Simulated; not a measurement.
**Single-point calculation, with input and output: SbPt**

- system: SbPt (4 atoms in the cell)
- method: DFT, PBE, plane waves, PAW, no spin polarisation

The structure derives from an entry of the Crystallography Open Database. The geometry comes from this level: r2SCAN. It belongs to a series of runs on one base structure; here: basis.xc_grid = 1. Figures and captions count atoms from 1; the log counts them from 0 in places.

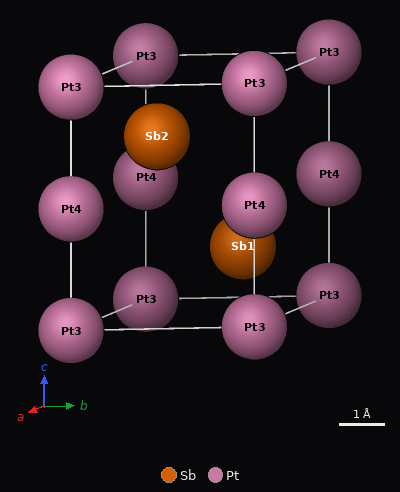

Figure 1. The input geometry (spheres-only view of the cell of the calculation, seen slightly off an axis; atoms are numbered from 1 in the order of the input). An atom can appear more than once, as a periodic image.

**Input file**
```yaml
crystal:
  lattice:
    - [4.156052594, 0.0, 0.0]
    - [-2.078026297, 3.5992471259, 0.0]
    - [0.0, 0.0, 5.582849134]
  atoms:
    - { symbol: Sb, position: [0.3333333333, 0.6666666667, 0.25] }
    - { symbol: Sb, position: [0.6666666667, 0.3333333333, 0.75] }
    - { symbol: Pt, position: [0.0, 0.0, 0.0] }
    - { symbol: Pt, position: [0.0, 0.0, 0.5] }
kpoints:
  mp_grid: { grid: [6, 6, 4] }
hamiltonian:
  xc: pbe
scf:
  occupations: { method: fermi_dirac, width: 0.02 }
  n_extra_bands: 5
output:
  forces: true
  stress: true
  eigenvalues: true
basis:
  xc_grid: 1
```

Command:
```bash
dft run input.yaml --threads 4 --pin off --max-ram 3686MiB --backend cpu --events-out ev --progress --plain --runs-dir out
```

**Log**
```
scf.n_extra_bands = 5 over 33 filled bands (N_el = 66.0): the run solves 38 bands
Engine: dft, aarch64-unknown-linux-gnu
Pseudopotentials: kind: paw
Pseudopotential: Sb, paw, valence charge 15, recommended cutoff 420 eV (normal), Sb.paw
Pseudopotential: Pt, paw, valence charge 18, recommended cutoff 420 eV (normal), Pt.paw
Functional definition: PBE
  parameter kappa = 0.804
  parameter beta = 0.06672455060314922
  exchange = pbe_x(kappa = kappa, mu = beta*pi^2/3)
  correlation = pbe_c(beta = beta)
Crystal: 4 atoms, lattice volume = 83.512 Å³
Basis set: ecut = 420 eV, 1621 PW (Γ)
Bands: 38, of which v1, the nominal top of the filled ones, is band 33 counted from 1 (32 counted from 0)
Symmetry: 24 space group operations
Space group: P63/mmc (ITA 194), of the structure as read, at distance tolerance 4.4e-5 Å
k-points: 21 of 144
Non-local potential: Sb, projectors of the file, l = 0: 2, l = 1: 2, l = 2: 2, l = 3: 2
Non-local potential: Pt, projectors of the file, l = 0: 3, l = 1: 2, l = 2: 2, l = 3: 1
PAW form: soft (Blöchl's): semilocal exchange-correlation on the pseudo side does not see the compensation charge
PAW one-centre angular grid: Sb, 590 points (default); XC on 64 Gauss nodes
PAW one-centre angular grid: Pt, 590 points (default); XC on 64 Gauss nodes
Initial density: superposition of atomic densities (neutral atoms: chi_scale 0, normalization atom), corrected by the library's trained network
Initial wavefunctions: pseudopotential atomic-orbital guess
Functional: x = pbe(κ = 0.804, μ = 0.2195149727645171), c = pbe(β = 0.06672455060314922)
SCF iter   1: F=—  HF=-38016.618501 eV  |F-HF|=—  |Δ(HF+E_count)|=         —  Δρ=2.97e-3  dr2=4.30e-3  ethr=1.77e-3  ⟨swp⟩=6.5  Hψ=3092  notcnv=0
preconditioner: auto → LDOS  [insulator: Δε(μ)=0.079 eV  Ē_g=7.396 eV  σ=0.020 eV  W_gap=0.67  n_scr=22 (ndim 8)  ℏωp=22.3 eV  f_vac=0.016  D(μ)=0.67/eV (n_scr^D=2)  ε∞_Penn≈10.1  β→1.0]
SCF iter   2: F=—  HF=-38016.619637 eV  |F-HF|=—  |Δ(HF+E_count)|=   1.14e-3  Δρ=1.13e-3  dr2=1.50e-3  ethr=6.52e-6  ⟨swp⟩=2.9  Hψ=1736  notcnv=0  defer=12
SCF iter   3: F=—  HF=-38016.619382 eV  |F-HF|=—  |Δ(HF+E_count)|=   2.56e-4  Δρ=6.48e-4  dr2=4.75e-4  ethr=2.27e-6  ⟨swp⟩=2.2  Hψ=1473  notcnv=0  defer=12
SCF iter   4: F=—  HF=-38016.619281 eV  |F-HF|=—  |Δ(HF+E_count)|=   1.00e-4  Δρ=1.53e-4  dr2=2.63e-5  ethr=7.20e-7  ⟨swp⟩=2.0  Hψ=988  notcnv=0  defer=12
SCF iter   5: F=—  HF=-38016.619278 eV  |F-HF|=—  |Δ(HF+E_count)|=   3.88e-6  Δρ=3.06e-5  dr2=1.05e-6  ethr=3.99e-8  ⟨swp⟩=2.1  Hψ=1052  notcnv=0  defer=12
SCF iter   6: F=-38016.619277 eV  HF=-38016.619277 eV  |F-HF|=2.52e-9  |Δ(HF+E_count)|=   1.49e-7  Δρ=2.72e-6  dr2=4.49e-9  ethr=1.52e-10  ⟨swp⟩=5.0  Hψ=3449  notcnv=0
SCF 1 converged in 6 iterations: F = -38016.619277 eV  dr2 = 4.49e-9
  greatest PAW one-centre occupation: 1.000 electrons in one spin orbital (limit 2), on the Pt atom at site 3 (counted from 0), in its partial waves of l = 0
SCF converged after 6 iterations
Free energy (F): -38016.619277 eV
Harris-Foulkes:  -38016.619277 eV  (|F-HF|=2.52e-9)
Internal energy: -38016.618050 eV  (E = F + TS)
E sigma→0 (E₀):  -38016.618664 eV
Entropy (-TS):   -0.001228 eV (-0.307 meV/atom)
Fermi energy:    16.097988 eV
--- Per-component energies (eV) ---
  E_band       = -694.364587
  E_kinetic    = 1695.600072
  E_local      = -6789.292685  (includes V_loc(G=0)·N_el)
  E_nonlocal   = 1127.120985
  E_hartree    = 2823.510480
  E_xc         = -802.839464
  E_vxc        = -801.512353  (∫ρ·V_xc dr)
  E_paw        = -28062.988137  (= ΣΔE_a)
  E_vpaw       = -1573.295409  (= ΣTr[D̂ρ^β])
  E_aug_tail   = 0.000401  (compensation charges beyond the density's cutoff)
  E_ewald      = -8007.729702
  E_smearing   = -0.001228  (= −TS)
  E_closure    = 0.000000  (closes the sum)
  Σ components = -38016.619277   (vs F -38016.619277, Δ=0.00e0)
--- Forces (eV/Å), atoms counted from 1 ---
  atom   1  Sb     0.00000000     0.00000000     0.00000000
  atom   2  Sb     0.00000000     0.00000000     0.00000000
  atom   3  Pt     0.00000000    -0.00000000     0.00000000
  atom   4  Pt     0.00000000    -0.00000000     0.00000000
  max |Σ_I F_I| component: 4.63e-18 eV/Å
--- Stress (GPa, compression-positive) ---
        3.436520       0.000000       0.000000
        0.000000       3.436520       0.000000
        0.000000       0.000000       3.375823
  P = ⅓ Tr σ = 3.4163 GPa (34.163 kbar)
--- Band table (eV; the first three rows and the last of 21) ---
  k-point 0: bands = ["-82.5454", "-82.5351", "-36.9591", "-36.7906", "-36.7906", "-36.7680", "-36.7680", "-36.7224", "-13.3969", "-13.3969", "-13.3963", "-13.3963", "-13.3915", "-13.3915", "-13.3720", "-13.3686", "-13.3644", "-13.3644", "3.4527", "7.1336", "9.2814", "10.3607", "10.3607", "10.5514", "11.8714", "11.8714", "12.6343", "12.6343", "13.9731", "13.9731", "16.1068", "16.1068", "16.7293", "18.3653", "18.6689", "19.6804", "19.6804", "19.6847"]
  k-point 1: bands = ["-82.5439", "-82.5366", "-36.9249", "-36.7873", "-36.7873", "-36.7713", "-36.7713", "-36.7575", "-13.3969", "-13.3969", "-13.3967", "-13.3967", "-13.3873", "-13.3873", "-13.3714", "-13.3690", "-13.3683", "-13.3683", "3.7650", "6.0258", "10.5893", "10.6115", "10.6115", "10.9601", "12.0716", "12.0716", "12.1908", "12.1908", "13.3887", "13.3887", "15.5364", "16.6809", "17.0205", "17.0205", "19.3911", "19.3911", "19.6796", "20.8583"]
  k-point 2: bands = ["-82.5403", "-82.5403", "-36.8416", "-36.8416", "-36.7793", "-36.7793", "-36.7793", "-36.7793", "-13.3968", "-13.3968", "-13.3968", "-13.3968", "-13.3777", "-13.3777", "-13.3777", "-13.3777", "-13.3701", "-13.3701", "4.6649", "4.6649", "11.3055", "11.3055", "11.3055", "11.3055", "11.6633", "11.6633", "12.6216", "12.6216", "12.6216", "12.6216", "14.8977", "14.8977", "18.4347", "18.4347", "18.4347", "18.4347", "21.3475", "21.3475"]
  k-point 20: bands = ["-82.5403", "-82.5403", "-36.8414", "-36.8414", "-36.7810", "-36.7810", "-36.7805", "-36.7805", "-13.3907", "-13.3907", "-13.3900", "-13.3900", "-13.3863", "-13.3863", "-13.3820", "-13.3820", "-13.3603", "-13.3603", "6.0768", "6.0768", "10.3677", "10.3677", "10.4129", "10.4129", "11.6342", "11.6342", "12.6360", "12.6360", "12.7833", "12.7833", "14.0223", "14.0223", "14.4246", "14.4246", "20.1975", "20.1975", "21.6540", "21.6540"]
```

**Results in brief**

```json
{"quantity": "outcome", "value": "converged"}
{"quantity": "space group (tolerance 0.01 Å)", "value": "P6₃/mmc (194)"}
{"quantity": "electrons treated", "value": "66"}
{"quantity": "free energy", "value": "−38016.6193 eV"}
{"quantity": "Fermi energy", "value": "16.098 eV"}
{"quantity": "band gap", "value": "none (metallic)"}
{"quantity": "pressure", "value": "3.42 GPa"}
{"quantity": "largest force (length of the vector)", "value": "under 0.001 eV/Å"}
{"quantity": "hardware", "value": "4 threads of Arm Neoverse V1, 112 GiB of memory available, shared host"}
{"quantity": "wall time", "value": "1.2 s (CPU time 4 s)"}
{"quantity": "peak memory", "value": "0.41 GiB"}
```

**Remarks**

Settings chosen away from the usual ones: basis.xc_grid = 1. Spin–orbit coupling is left out, which matters for Pt.
